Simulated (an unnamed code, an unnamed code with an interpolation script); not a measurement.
# G0W0 band structure of CaMoO4 (I4_1/a), part 2 of 2

Aim: the G0W0 bands of CaMoO4 (I4_1/a) along the symmetry lines, with the gap off the mesh.

unnamed code; LDA, Wannier functions and G0W0, plane waves, PAW. Known limits of the many-body steps: not at the basis limit; no spin-orbit coupling.

So far. Step 3 (Wannier functions (Mo:4d O:2p) on 8×8×8): Near the gap the model misses directly solved bands by 0.3 meV r.m.s. and by 9 meV at most in the window tested. This tests the starting bands, not the corrections carried with them. Step 4 (G0W0 at every point of the mesh: 4×4×4 mesh, 650 empty …): The gap on the mesh goes from 3.41 eV to 5.51 eV, a correction of +2.09 eV.

## 6. LDA+SOC bands, for comparison

The many-body steps leave out spin-orbit coupling, so its effect is taken from a two-component run, with twice the bands.

This step: DFT, LDA with spin-orbit coupling, plane waves, PAW; PAW set soft_1.

input.yaml

```yaml
crystal:
  lattice:
    - [-2.6118, 2.6118, 5.71425]
    - [2.6118, -2.6118, 5.71425]
    - [2.6118, 2.6118, -5.71425]
  atoms:
    - { symbol: Ca, position: [0.75, 0.25, 0.5] }
    - { symbol: Ca, position: [0.0, 0.0, 0.0] }
    - { symbol: Mo, position: [0.25, 0.75, 0.5] }
    - { symbol: Mo, position: [0.5, 0.5, 0.0] }
    - { symbol: O, position: [0.57776, 0.98246, 0.89142] }
    - { symbol: O, position: [0.73246, 0.34104, 0.9047] }
    - { symbol: O, position: [0.09104, 0.68634, 0.10858] }
    - { symbol: O, position: [0.43634, 0.82776, 0.0953] }
    - { symbol: O, position: [0.17224, 0.26754, 0.60858] }
    - { symbol: O, position: [0.01754, 0.90896, 0.5953] }
    - { symbol: O, position: [0.65896, 0.56366, 0.39142] }
    - { symbol: O, position: [0.31366, 0.42224, 0.4047] }
kpoints:
  mp_grid: { grid: [4, 4, 4] }
  band_path:
    path:
      - [[0.0, 0.0, 0.0], [0.0, 0.0, 0.5], [0.25, 0.25, 0.25], [0.0, 0.5, 0.0], [0.0, 0.0, 0.0], [0.5, 0.5, -0.5], [0.30222776, 0.69777224, -0.30222776]]
      - [[-0.30222776, 0.30222776, 0.30222776], [0.0, 0.0, 0.0]]
      - [[0.0, 0.0, 0.5], [-0.10445551, 0.10445551, 0.5]]
      - [[0.5, 0.5, -0.10445551], [0.5, 0.5, -0.5]]
    npoints: 10
hamiltonian:
  xc: lda
  pseudopotentials: { kind: paw_fr, paw: { folder: soft_1 }, xc_functional: pbe }
scf:
  occupations: { method: fermi_dirac, width: 0.02 }
  n_extra_bands: 16
magnetization:
  noncollinear: true
  spin_orbit: true
output:
  eigenvalues: true
  forces: true
  stress: true
```

Launch:

```console
> dft run input.yaml --threads 2 --pin off --max-ram 92160MiB --backend cuda --events-out ev --progress --plain --runs-dir out --devices 1 --max-vram 13GiB
```

Run time: 27 s. Hardware: 1 × NVIDIA H100 80GB HBM3 (shared by 6 runs) with 2 threads of AMD EPYC 7R13 (Zen 3), shared host; peak memory 2.1 GiB.

This step gave:

* pressure: -5.028 GPa
* filled bands: 96
* gap: 3.407 eV
* valence top at: k = Γ
* conduction bottom at: k = Γ
* least direct gap: 3.407 eV

The gap stands −0.01 eV against LDA.

## 7. HSE06 bands, for comparison

This step: DFT, HSE06, plane waves, PAW; PAW set soft_1.

input.yaml: that of step 6 with these lines changed.

```diff
@@ -28,13 +28,12 @@
 hamiltonian:
-  xc: lda
-  pseudopotentials: { kind: paw_fr, paw: { folder: soft_1 }, xc_functional: pbe }
+  xc: hse06
+  pseudopotentials: { kind: paw, paw: { folder: soft_1 } }
 scf:
-  occupations: { method: fermi_dirac, width: 0.02 }
-  n_extra_bands: 16
-magnetization:
-  noncollinear: true
-  spin_orbit: true
+  occupations: { method: fixed }
+  n_extra_bands: 8
 output:
   eigenvalues: true
-  forces: true
-  stress: true
+  write_density: true
+  write_potential: true
+  elf: true
+  volumetric_format: npy
```

Wall time 6.8 min (1 × NVIDIA H100 80GB HBM3 (shared by 6 runs) with 2 threads); peak memory 1.8 GiB.

This step gave:

| Property | Result |
| --- | --- |
| filled bands | 48 |
| gap | 4.931 eV |
| valence top at | Γ |
| conduction bottom at | Γ |
| least direct gap | 4.931 eV |

The gap stands +1.52 eV against LDA.

Electronic bands along the path, in eV, zero at the top of the highest nominally filled band:

| point | band 45 | band 46 | band 47 | band 48 | band 49 | band 50 | band 51 | band 52 |
| --- | --- | --- | --- | --- | --- | --- | --- | --- |
| Γ | -0.71 | -0.33 | 0.00 | 0.00 | 4.93 | 5.35 | 5.69 | 5.75 |
| X | -0.61 | -0.61 | -0.46 | -0.46 | 5.25 | 5.25 | 5.78 | 5.78 |
| P | -0.59 | -0.59 | -0.50 | -0.50 | 5.25 | 5.25 | 5.78 | 5.78 |
| N | -0.64 | -0.57 | -0.34 | -0.27 | 5.31 | 5.48 | 5.55 | 5.74 |
| Γ | -0.71 | -0.33 | 0.00 | 0.00 | 4.93 | 5.35 | 5.69 | 5.75 |
| M | -0.45 | -0.45 | -0.07 | -0.07 | 5.17 | 5.17 | 5.42 | 5.42 |
| S | -0.60 | -0.49 | -0.32 | -0.14 | 5.34 | 5.40 | 5.55 | 5.62 |
| jump to S0 | -0.60 | -0.49 | -0.32 | -0.14 | 5.34 | 5.40 | 5.55 | 5.62 |
| Γ | -0.71 | -0.33 | 0.00 | 0.00 | 4.93 | 5.35 | 5.69 | 5.75 |
| jump to X | -0.61 | -0.61 | -0.46 | -0.46 | 5.25 | 5.25 | 5.78 | 5.78 |
| R | -0.68 | -0.56 | -0.41 | -0.34 | 5.22 | 5.35 | 5.71 | 5.74 |
| jump to G | -0.68 | -0.56 | -0.41 | -0.34 | 5.22 | 5.35 | 5.71 | 5.74 |
| M | -0.45 | -0.45 | -0.07 | -0.07 | 5.17 | 5.17 | 5.42 | 5.42 |

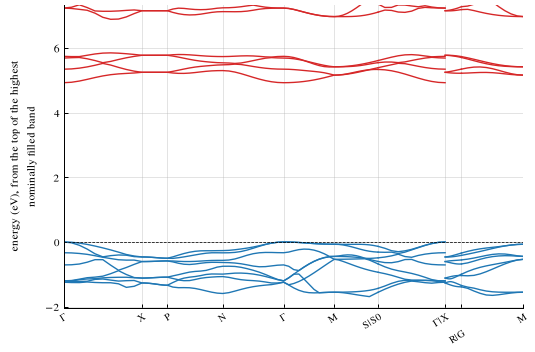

Electronic bands along the path; lines of filled and empty bands in two colours.

## 8. Summary of results

```
LDA gap                             : 3.42 eV
G0W0 gap over the zone              : 5.51 eV, direct
least direct G0W0 gap, in the model : 5.51 eV
with the spin-orbit change          : 5.50 eV
GW settings                         : 4×4×4 mesh, 650 empty bands, screening to 150 eV, PAW set soft_1 files
known limits                        : not at the basis limit; no spin-orbit coupling
```

In words: The Wannier model follows the LDA bands to under 1 meV r.m.s. near the gap. The G0W0 gap over the zone is 5.51 eV, direct, from Γ to Γ; on the mesh alone it is 5.51 eV, nearly the same. The valence width in the model goes from 4.77 eV to 4.76 eV. At the band edge the lightest electron mass is 1.9 m_e at the start and 1.8 m_e in G0W0; the G0W0 masses rest on corrections from the 4×4×4 mesh alone and are rough. LDA+SOC gives a gap of 3.41 eV on the same path, a spin-orbit change of −0.01 eV that would bring the G0W0 gap to 5.50 eV. HSE06 gives a gap of 4.93 eV on the same path. Against experiment, by G0W0@LDA with the spin-orbit change: the direct gap of 5.50 eV lies +1.00 eV from the measured 4.5 ± 0.05 eV (direct, 2017). An exciton line or allowed optical edge lies below the quasiparticle gap by the binding energy; a forbidden edge can push the onset above it. The calculation has static nuclei and no excitons; a measured gap holds zero-point and thermal motion, which mostly lowers it. A miss this large is more than these effects usually give: tightly bound excitons can cover part of it, absorption edges can read low, one-shot GW can overshoot, and the runs shown don't tell these apart. Bands and cutoff are finite, so the gap is not at the basis limit. The miss can reach some tenths of an eV and take either sign; the mesh is an error of its own. Above the frozen window of the model the interpolated levels need not meet the computed ones, even at points of the mesh.

[Paths, hosts, dates, memory and timing lines, banners, echoed tables and standing remarks are left out of the program output.]

[Logs are printed without paths, hosts, clocks, repeated set-up lines and the standing remarks that a program may print on its own settings, such as how far it seeks lower states.]

[Runs of the session that timed out or met a known fault of the program may be left out.]

[Hosts, paths, dates, database ids (printed as entryN), source tags and the programs' standing remarks are cut or masked in the printed files.]
